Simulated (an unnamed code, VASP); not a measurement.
# BaTiO3 in two plane-wave programs, part 2 of 3

Wanted: the spread between two codes on one cell, functional and k mesh.  Other levels of theory on this material are compared in a session of their own. Valence electrons are named where the data sets of a main pair hold unlike numbers.

VASP 6.6.1 and the unnamed code.

So far: Starting point; the unnamed code: band structure, PBEsol; VASP: band structure, PBEsol.

### Step 4. Comparison

Known differences besides the potentials themselves: the cutoff is 420 eV in the unnamed code and 520 eV in VASP; the unnamed code makes its cores anew for this functional, VASP keeps those of its PBE data sets. Total energies have different zeros and are not compared.

The two programs side by side:

| quantity | unnamed code | VASP | difference |
| --- | --- | --- | --- |
| pressure (GPa) | -2.31 | -0.46 | -1.85 |
| pressure without the unnamed code's Pulay correction (GPa) | -2.90 | -0.46 | -2.44 |
| gap over the path points (eV) | 1.810 | 1.743 | +0.067 |

Forces (eV/Å; atoms numbered as in POSCAR):

| atom | unnamed code x, y, z | VASP x, y, z |
| --- | --- | --- |
| Ba1 | 0.000, 0.000, 0.160 | 0.000, 0.000, 0.144 |
| Ti2 | 0.000, 0.000, -0.077 | 0.000, 0.000, -0.134 |
| O3 | 0.000, 0.000, -0.084 | 0.000, 0.000, -0.028 |
| O4 | 0.000, 0.000, 0.001 | 0.000, 0.000, 0.009 |
| O5 | 0.000, 0.000, 0.001 | 0.000, 0.000, 0.009 |

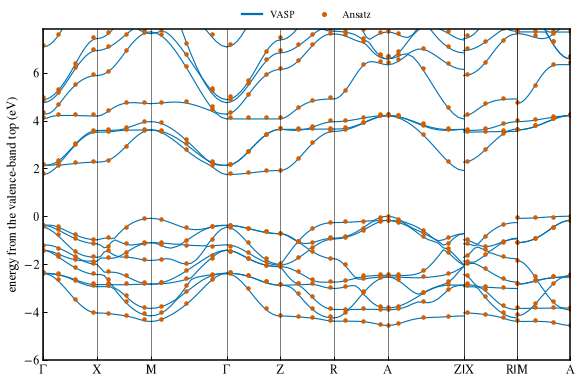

Bands from VASP (lines) and levels from the unnamed code (dots). Dots without a line are higher empty bands that the VASP plot leaves out.

Levels at points of the path, from each program's valence-band top (eV; 4 filled, then empty):

| k (reciprocal lattice) | unnamed code | VASP |
| --- | --- | --- |
| 0.000 0.000 0.000 | -1.22 -0.41 -0.35 -0.35 1.81 2.19 2.19 | -1.20 -0.46 -0.38 -0.38 1.74 2.12 2.12 |
| 0.000 0.133 0.000 | -1.31 -0.76 -0.52 -0.41 2.15 2.22 2.34 | -1.31 -0.80 -0.56 -0.45 2.08 2.17 2.29 |
| 0.000 0.300 0.000 | -1.65 -1.45 -0.89 -0.74 2.25 3.03 3.07 | -1.68 -1.48 -0.94 -0.78 2.21 2.98 3.02 |
| 0.000 0.467 0.000 | -1.86 -1.68 -1.10 -0.93 2.29 3.55 3.61 | -1.88 -1.71 -1.14 -0.98 2.26 3.50 3.57 |
| 0.100 0.500 0.000 | -1.72 -1.40 -1.25 -0.87 2.36 3.58 3.64 | -1.76 -1.44 -1.29 -0.91 2.33 3.52 3.59 |
| 0.267 0.500 0.000 | -1.67 -1.48 -1.12 -0.43 2.95 3.65 3.73 | -1.71 -1.53 -1.17 -0.47 2.90 3.59 3.67 |
| 0.433 0.500 0.000 | -1.79 -1.10 -1.09 -0.08 3.59 3.66 3.98 | -1.82 -1.15 -1.13 -0.12 3.53 3.61 3.92 |
| 0.433 0.433 0.000 | -1.77 -1.17 -1.08 -0.10 3.56 3.61 3.95 | -1.80 -1.21 -1.12 -0.14 3.51 3.55 3.88 |
| 0.267 0.267 0.000 | -1.95 -1.19 -0.98 -0.47 2.81 3.04 3.24 | -2.00 -1.21 -1.02 -0.50 2.76 2.99 3.18 |
| 0.100 0.100 0.000 | -1.25 -0.93 -0.42 -0.40 2.15 2.26 2.31 | -1.23 -0.98 -0.46 -0.44 2.09 2.21 2.25 |

The forces differ by 21 meV/Å r.m.s., which is 41.7 % of the r.m.s. force of 0.051 eV/Å (both taken over all components). Among the levels compared at these points, filled levels agree within 68 meV and empty ones within 67 meV. The unnamed code's pressure holds a Pulay correction of 0.59 GPa; VASP's holds none.

### Step 5. Other set-ups

Further runs change the set-up of one program: the unnamed code's method, potentials or start, or VASP's data sets, cutoff or form of LDA. The table gives the unnamed code less VASP for each quantity, since a change that brings one quantity closer may part another.

| run | r.m.s. force difference (meV/Å) | pressure (GPa) | gap over the path points (eV) | pressure without the unnamed code's Pulay correction (GPa) |
| --- | --- | --- | --- | --- |
| as above | 21 | -1.8 | 0.067 | -2.4 |
| cores kept as stored | 19 | -1.8 | 0.066 | -2.3 |
| unnamed code's larger PAW set (cutoff 910 eV) | 23 | -1.8 | 0.062 |  |
| norm-conserving potentials (cutoff 1143 eV) | 23 | -2.2 | 0.083 |  |

Wall times of the further runs, in the table's order: the unnamed code 6.4 s, the unnamed code 19 s and the unnamed code 23 s, on 2 threads of Arm Neoverse N1, shared host.

### Step 6. VASP: band structure, PBE

Levels along a path test the potential and the projectors away from the mesh points.

INCAR reads:

```
SYSTEM = BaTiO3
PREC = Accurate
ENCUT = 520
EDIFF = 1E-06
NELM = 100
ISMEAR = 0
SIGMA = 0.02
LREAL = .FALSE.
ALGO = Normal
GGA = PE
NBANDS = 35
LASPH = .TRUE.
LORBIT = 11
LWAVE = .FALSE.
LCHARG = .FALSE.
KPAR = 8
```

POSCAR reads:

```
BaTiO3
1.0
    3.9904800000      0.0000000000      0.0000000000
    0.0000000000      3.9904800000      0.0000000000
    0.0000000000      0.0000000000      4.0230300000
Ba Ti O
1 1 3
Direct
    0.0000000000      0.0000000000      0.0000000000
    0.5000000000      0.5000000000      0.5220000000
    0.5000000000      0.5000000000      0.9790000000
    0.5000000000      0.0000000000      0.4880000000
    0.0000000000      0.5000000000      0.4880000000
```

KPOINTS reads:

```
Automatic mesh
0
Gamma
4 4 4
0 0 0
```

KPOINTS_OPT reads:

```
Line mode
16
Line-mode
Reciprocal
  0.00000000   0.00000000   0.00000000 GAMMA
  0.00000000   0.50000000   0.00000000 X

  0.00000000   0.50000000   0.00000000 X
  0.50000000   0.50000000   0.00000000 M

  0.50000000   0.50000000   0.00000000 M
  0.00000000   0.00000000   0.00000000 GAMMA

  0.00000000   0.00000000   0.00000000 GAMMA
  0.00000000   0.00000000   0.50000000 Z

  0.00000000   0.00000000   0.50000000 Z
  0.00000000   0.50000000   0.50000000 R

  0.00000000   0.50000000   0.50000000 R
  0.50000000   0.50000000   0.50000000 A

  0.50000000   0.50000000   0.50000000 A
  0.00000000   0.00000000   0.50000000 Z

  0.00000000   0.50000000   0.00000000 X
  0.00000000   0.50000000   0.50000000 R

  0.50000000   0.50000000   0.00000000 M
  0.50000000   0.50000000   0.50000000 A
```

PAW data sets: Ba_sv, Ti_sv and O (PBE family, release 64).

Run with:

```sh
> mpirun -np 8 vasp_std
```

Numbers of over 12 decimals in the logs are rounded to 6 here.

What it wrote:

```text
[banner, memory and clock lines left out]
running    8 mpi-ranks, on    1 nodes
[...]
[... a notice as in an earlier step ...]

 LDA part: xc-table for (Slater+PW92), standard interpolation
 POSCAR, INCAR and KPOINTS ok, starting setup
[...]
entering main loop
       N       E                     dE             d eps       ncg     rms          rms(c)
DAV:   1     0.398161819222E+03    0.39816E+03   -0.19785E+04  1260   0.123E+03
DAV:   2    -0.100633641537E+02   -0.40823E+03   -0.37898E+03  1365   0.354E+02
DAV:   3    -0.489024956441E+02   -0.38839E+02   -0.38286E+02  1786   0.108E+02
DAV:   4    -0.506931020263E+02   -0.17906E+01   -0.17836E+01  1791   0.189E+01
[...]
DAV:  15    -0.399711122943E+02    0.20384E-05   -0.27870E-05  1665   0.461E-02    0.130E-02
DAV:  16    -0.399711104159E+02    0.18784E-05   -0.44669E-06  1485   0.186E-02    0.103E-03
DAV:  17    -0.399711105245E+02   -0.10861E-06   -0.23511E-07   779   0.356E-03
   1 F= -.39971111E+02 E0= -.39971111E+02  d E =-.666717E-57
 Start KPOINTS_OPT (optional k-point list driver)
k-point batch [1-18\144]
       N       E                     dE             ncg
DAV:   1     0.539851378448E+03   -0.87997E+04     1260
DAV:   2    -0.637145546941E+04   -0.69113E+04     1372
DAV:   3    -0.707774693558E+04   -0.70629E+03     1756
DAV:   4    -0.710322659002E+04   -0.25480E+02     1760
DAV:   5    -0.710376578623E+04   -0.53920E+00     1525
DAV:   6    -0.710377517193E+04   -0.93857E-02     1569
DAV:   7    -0.710377547618E+04   -0.30425E-03     1535
DAV:   8    -0.710377548771E+04   -0.11527E-04     1407
DAV:   9    -0.710377548817E+04   -0.45705E-06     1167
[...]
k-point batch [127-144\144]
       N       E                     dE             ncg
DAV:   1     0.580204701899E+03   -0.24715E+05     1260
DAV:   2    -0.649211445441E+04   -0.70723E+04     1372
DAV:   3    -0.725079712104E+04   -0.75868E+03     1894
DAV:   4    -0.728147055184E+04   -0.30673E+02     1683
[...]
DAV:   8    -0.728229120620E+04   -0.22270E-04     1314
DAV:   9    -0.728229120722E+04   -0.10201E-05     1147
DAV:  10    -0.728229120728E+04   -0.65696E-07      904
```

Parts of OUTCAR (step 6):

```text
  Total        1.9958055      1.9958055      2.9820349      0.0000000      0.0000000      0.0000000
  in kB       49.9143315     49.9143315     74.5795489      0.0000000      0.0000000      0.0000000
  external PRESSURE =      58.1360706 kB  Pullay stress =       0.0000000 kB

 POSITION                                       TOTAL-FORCE (eV/Angst)
 -----------------------------------------------------------------------------------
      0.00000      0.00000      0.00000        -0.000000     -0.000000      0.136137
      1.99524      1.99524      2.10002         0.000000      0.000000     -0.182953
      1.99524      1.99524      3.93855         0.000000     -0.000000      0.052572
      1.99524      0.00000      1.96324         0.000000     -0.000000     -0.002878
      0.00000      1.99524      1.96324        -0.000000      0.000000     -0.002878
 -----------------------------------------------------------------------------------
    total drift:                                0.000000      0.000000      0.000119

  FREE ENERGIE OF THE ION-ELECTRON SYSTEM (eV)
  ---------------------------------------------------
  free  energy   TOTEN  =       -39.9711105245 eV

  energy  without entropy=      -39.9711105245  energy(sigma->0) =      -39.97111052

[... 2 parts as in an earlier step ...]

[... 1 further part left out ...]
[key lines of the parts left out:]
E-fermi :   4.1458
```

At this level the cell is under a pressure of 5.8 GPa, so at these settings it is away from equilibrium.

### Step 7. The unnamed code: band structure, PBE

The same cell, functional, mesh and smearing now go to the unnamed code, which takes its cutoff from its data sets.

input.yaml reads:

```yaml
crystal:
  lattice:
    - [3.99048, 0.0, 0.0]
    - [0.0, 3.99048, 0.0]
    - [0.0, 0.0, 4.02303]
  atoms:
    - { symbol: Ba, position: [0.0, 0.0, 0.0] }
    - { symbol: Ti, position: [0.5, 0.5, 0.522] }
    - { symbol: O, position: [0.5, 0.5, 0.979] }
    - { symbol: O, position: [0.5, 0.0, 0.488] }
    - { symbol: O, position: [0.0, 0.5, 0.488] }
hamiltonian:
  xc: pbe
  pseudopotentials: { kind: paw }
kpoints:
  mp_grid: { grid: [4, 4, 4] }
  band_path:
    path:
      - [0.0, 0.0, 0.0]
      - [0.0, 0.13333, 0.0]
      - [0.0, 0.3, 0.0]
      - [0.0, 0.46667, 0.0]
      - [0.1, 0.5, 0.0]
      - [0.26667, 0.5, 0.0]
      - [0.43333, 0.5, 0.0]
      - [0.43333, 0.43333, 0.0]
      - [0.26667, 0.26667, 0.0]
      - [0.1, 0.1, 0.0]
      - [0.0, 0.0, 0.03333]
      - [0.0, 0.0, 0.2]
      - [0.0, 0.0, 0.36667]
      - [0.0, 0.0, 0.5]
      - [0.0, 0.16667, 0.5]
      - [0.0, 0.3, 0.5]
      - [0.0, 0.46667, 0.5]
      - [0.1, 0.5, 0.5]
      - [0.26667, 0.5, 0.5]
      - [0.43333, 0.5, 0.5]
      - [0.5, 0.5, 0.5]
      - [0.43333, 0.43333, 0.5]
      - [0.26667, 0.26667, 0.5]
      - [0.1, 0.1, 0.5]
      - [0.0, 0.5, 0.03333]
      - [0.0, 0.5, 0.2]
      - [0.0, 0.5, 0.36667]
      - [0.5, 0.5, 0.0]
      - [0.5, 0.5, 0.16667]
      - [0.5, 0.5, 0.33333]
      - [0.5, 0.5, 0.5]
    npoints: 1
scf:
  occupations: { method: gaussian, width: 0.02 }
  n_extra_bands: 8
output:
  forces: true
  stress: true
  eigenvalues: true
  write_density: true
  write_potential: true
  elf: true
  volumetric_format: npy
```

Run with:

```sh
> dft run input.yaml --threads 2 --pin off --max-ram 4608MiB --backend cpu --events-out ev --progress --plain --runs-dir out
```

What it wrote:

```text
[...]
Crystal: 5 atoms, lattice volume = 64.062 Å³
Basis set: ecut = 420 eV, 1245 PW (Γ), exchange–correlation on 54×54×54 points (8 copies of the dense FFT grid, shifted against one another)
Bands: 28, of which v1, the nominal top of the filled ones, is band 20 counted from 1 (19 counted from 0)
Symmetry: 8 space group operations
[...]
k-points: 18 of 64 (time reversal used)
[...]
k-point 0: bands = [... 16 lower, 9.2045, 9.9824, 10.0559, 10.0559, 12.2572, 12.6246, 12.6246, 14.5034, ... 4 higher]
  k-point 1: bands = [... 16 lower, 8.8020, 9.1069, 9.8809, 9.8809, 12.3204, 13.3863, 13.3863, 14.5009, ... 4 higher]
  k-point 2: bands = [... 16 lower, 8.4623, 8.4874, 9.7219, 9.7219, 12.3862, 14.0723, 14.0723, 14.5015, ... 4 higher]
  k-point 17: bands = [... 16 lower, 8.0166, 10.2263, 10.2263, 10.4011, 14.6390, 14.6515, 14.6515, 16.9142, ... 4 higher]
[key lines of the parts left out:]
SCF converged after 6 iterations
Free energy (F): -10159.571875 eV
Fermi energy:    11.329157 eV
P = ⅓ Tr σ = 3.9995 GPa (39.995 kbar)
```

It took 6.6 s on 2 threads of Arm Neoverse N1, shared host; peak memory 0.36 GiB.

### Step 8. Comparison

Compared:

| quantity | unnamed code | VASP | difference |
| --- | --- | --- | --- |
| pressure (GPa) | 4.00 | 5.81 | -1.81 |
| pressure without the unnamed code's Pulay correction (GPa) | 3.46 | 5.81 | -2.36 |
| gap over the path points (eV) | 1.856 | 1.790 | +0.066 |

Forces (eV/Å; atoms numbered as in POSCAR):

| atom | unnamed code x, y, z | VASP x, y, z |
| --- | --- | --- |
| Ba1 | 0.000, 0.000, 0.152 | 0.000, 0.000, 0.136 |
| Ti2 | 0.000, 0.000, -0.122 | 0.000, 0.000, -0.183 |
| O3 | 0.000, 0.000, -0.009 | 0.000, 0.000, 0.053 |
| O4 | 0.000, 0.000, -0.010 | 0.000, 0.000, -0.003 |
| O5 | 0.000, 0.000, -0.010 | 0.000, 0.000, -0.003 |

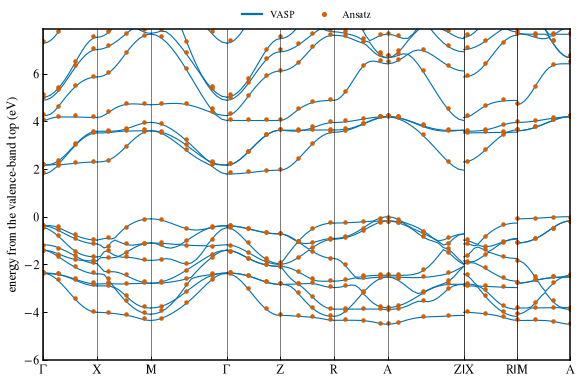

Bands from VASP (lines) and levels from the unnamed code (dots). Dots without a line are higher empty bands that the VASP plot leaves out.

Levels at points of the path, from each program's valence-band top (eV; 4 filled, then empty):

| k (reciprocal lattice) | unnamed code | VASP |
| --- | --- | --- |
| 0.000 0.000 0.000 | -1.20 -0.42 -0.34 -0.34 1.86 2.22 2.22 | -1.18 -0.46 -0.38 -0.38 1.79 2.17 2.17 |
| 0.000 0.133 0.000 | -1.29 -0.75 -0.52 -0.41 2.18 2.26 2.38 | -1.28 -0.79 -0.56 -0.45 2.12 2.21 2.32 |
| 0.000 0.300 0.000 | -1.62 -1.42 -0.89 -0.74 2.29 3.04 3.08 | -1.65 -1.45 -0.93 -0.78 2.24 3.00 3.03 |
| 0.000 0.467 0.000 | -1.83 -1.65 -1.09 -0.93 2.33 3.54 3.61 | -1.85 -1.68 -1.13 -0.97 2.29 3.50 3.56 |
| 0.100 0.500 0.000 | -1.69 -1.39 -1.23 -0.86 2.40 3.58 3.63 | -1.73 -1.43 -1.26 -0.91 2.36 3.52 3.59 |
| 0.267 0.500 0.000 | -1.66 -1.46 -1.11 -0.42 2.96 3.64 3.73 | -1.70 -1.51 -1.16 -0.46 2.92 3.59 3.67 |
| 0.433 0.500 0.000 | -1.77 -1.10 -1.08 -0.07 3.59 3.66 3.98 | -1.81 -1.14 -1.12 -0.11 3.53 3.60 3.92 |
| 0.433 0.433 0.000 | -1.75 -1.16 -1.07 -0.10 3.56 3.61 3.95 | -1.79 -1.20 -1.11 -0.14 3.51 3.55 3.88 |
| 0.267 0.267 0.000 | -1.93 -1.17 -0.97 -0.46 2.83 3.05 3.26 | -1.98 -1.19 -1.01 -0.50 2.78 3.00 3.20 |
| 0.100 0.100 0.000 | -1.23 -0.92 -0.42 -0.40 2.19 2.30 2.34 | -1.22 -0.96 -0.45 -0.44 2.13 2.25 2.29 |

The forces differ by 23 meV/Å r.m.s., which is 38.1 % of the r.m.s. force of 0.060 eV/Å (both taken over all components). Among the levels compared at these points, filled levels agree within 69 meV and empty ones within 66 meV. The unnamed code's pressure holds a Pulay correction of 0.54 GPa; VASP's holds none.

### Step 9. Further runs

Further runs change the set-up of one program: the unnamed code's method, potentials or start, or VASP's data sets, cutoff or form of LDA. The table gives the unnamed code less VASP for each quantity, since a change that brings one quantity closer may part another.

| run | r.m.s. force difference (meV/Å) | pressure (GPa) | gap over the path points (eV) |
| --- | --- | --- | --- |
| as above | 23 | -1.8 | 0.066 |
| unnamed code's larger PAW set (cutoff 910 eV) | 24 | -1.8 | 0.060 |
| norm-conserving potentials (cutoff 1240 eV) | 20 | -1.9 | 0.065 |

Wall times of the further runs, in the table's order: the unnamed code 19 s and the unnamed code 27 s, on 2 threads of Arm Neoverse N1, shared host.

### Step 10. The unnamed code: band structure, BLYP

Levels along a path test the potential and the projectors away from the mesh points.

Changes to input.yaml since step 7:

```diff
@@ -12,3 +12,3 @@
 hamiltonian:
-  xc: pbe
+  xc: blyp
   pseudopotentials: { kind: paw }
```

What it wrote:

```text
[...]
Crystal: 5 atoms, lattice volume = 64.062 Å³
Basis set: ecut = 420 eV, 1245 PW (Γ), exchange–correlation on 54×54×54 points (8 copies of the dense FFT grid, shifted against one another)
Bands: 28, of which v1, the nominal top of the filled ones, is band 20 counted from 1 (19 counted from 0)
Symmetry: 8 space group operations
[...]
k-points: 18 of 64 (time reversal used)
[...]
k-point 0: bands = [... 16 lower, 9.5573, 10.3164, 10.3932, 10.3932, 12.6143, 12.9770, 12.9770, 14.7851, ... 4 higher]
  k-point 1: bands = [... 16 lower, 9.1750, 9.4732, 10.2213, 10.2213, 12.6721, 13.7095, 13.7095, 14.7830, ... 4 higher]
  k-point 2: bands = [... 16 lower, 8.8491, 8.8765, 10.0662, 10.0662, 12.7320, 14.3690, 14.3690, 14.7833, ... 4 higher]
  k-point 17: bands = [... 16 lower, 8.3768, 10.5552, 10.5552, 10.7316, 14.9269, 14.9392, 14.9392, 17.3923, ... 4 higher]
[key lines of the parts left out:]
SCF converged after 6 iterations
Free energy (F): -10190.717254 eV
Fermi energy:    11.672952 eV
P = ⅓ Tr σ = 9.5734 GPa (95.734 kbar)
```

The job ended after 7 s (2 threads; peak memory 0.36 GiB).

### Step 11. VASP: band structure, BLYP

The same cell, functional (in two slightly different forms), mesh and smearing now go to VASP, with its own data sets.

Changes to INCAR since step 6:

```diff
@@ -9,3 +9,7 @@
 ALGO = Normal
-GGA = PE
+GGA = B5
+ALDAX = 1
+AGGAX = 1
+AGGAC = 1
+ALDAC = 0
 NBANDS = 35
```

POSCAR is that of step 6.

KPOINTS is that of step 6.

KPOINTS_OPT is that of step 6.

Run with:

```sh
> mpirun -np 8 vasp_std
```

What it wrote:

```text
[banner, memory and clock lines left out]
running    8 mpi-ranks, on    1 nodes
[...]
[... a notice as in an earlier step ...]

 [... a notice as in an earlier step ...]

 LDA part: xc-table for (Slater(with rela. corr.)+VWN5), standard interpolation
 POSCAR, INCAR and KPOINTS ok, starting setup
[...]
entering main loop
       N       E                     dE             d eps       ncg     rms          rms(c)
DAV:   1     0.401992611154E+03    0.40199E+03   -0.19889E+04  1260   0.123E+03
DAV:   2    -0.894473226904E+01   -0.41094E+03   -0.38159E+03  1357   0.355E+02
DAV:   3    -0.481352134438E+02   -0.39190E+02   -0.38634E+02  1791   0.109E+02
DAV:   4    -0.499098402224E+02   -0.17746E+01   -0.17675E+01  1783   0.190E+01
[...]
DAV:  15    -0.380364811368E+02    0.14757E-04   -0.29440E-05  1759   0.346E-02    0.287E-02
DAV:  16    -0.380364708009E+02    0.10336E-04   -0.18011E-05  1503   0.362E-02    0.364E-03
DAV:  17    -0.380364705878E+02    0.21315E-06   -0.22888E-06  1338   0.106E-02
   1 F= -.38036471E+02 E0= -.38036471E+02  d E =-.324519E-45
 Start KPOINTS_OPT (optional k-point list driver)
k-point batch [1-18\144]
       N       E                     dE             ncg
DAV:   1     0.839853641494E+03   -0.84997E+04     1260
DAV:   2    -0.608414567543E+04   -0.69240E+04     1375
DAV:   3    -0.679224104705E+04   -0.70810E+03     1751
DAV:   4    -0.681797504670E+04   -0.25734E+02     1760
DAV:   5    -0.681854949832E+04   -0.57445E+00     1533
DAV:   6    -0.681855993808E+04   -0.10440E-01     1577
DAV:   7    -0.681856027665E+04   -0.33857E-03     1530
DAV:   8    -0.681856028980E+04   -0.13154E-04     1388
DAV:   9    -0.681856029035E+04   -0.54873E-06     1188
[...]
k-point batch [127-144\144]
       N       E                     dE             ncg
DAV:   1     0.878352418671E+03   -0.24417E+05     1260
DAV:   2    -0.620711547489E+04   -0.70855E+04     1380
DAV:   3    -0.696428794349E+04   -0.75717E+03     1881
DAV:   4    -0.699517774380E+04   -0.30890E+02     1653
[...]
DAV:   8    -0.699604299729E+04   -0.24269E-04     1268
DAV:   9    -0.699604299850E+04   -0.12133E-05     1157
DAV:  10    -0.699604299858E+04   -0.78606E-07      984
```

[end of part 2 of 3]

[Lines on the potential files, build, host, timing and source positions are cut from VASP's logs without a mark.]

[Logs are printed without paths, hosts, clocks, repeated set-up lines and the standing remarks that a program may print on its own settings, such as how far it seeks lower states.]

[Hosts, paths, dates, database ids (printed as entryN), source tags and the programs' standing remarks are cut or masked in the printed files.]
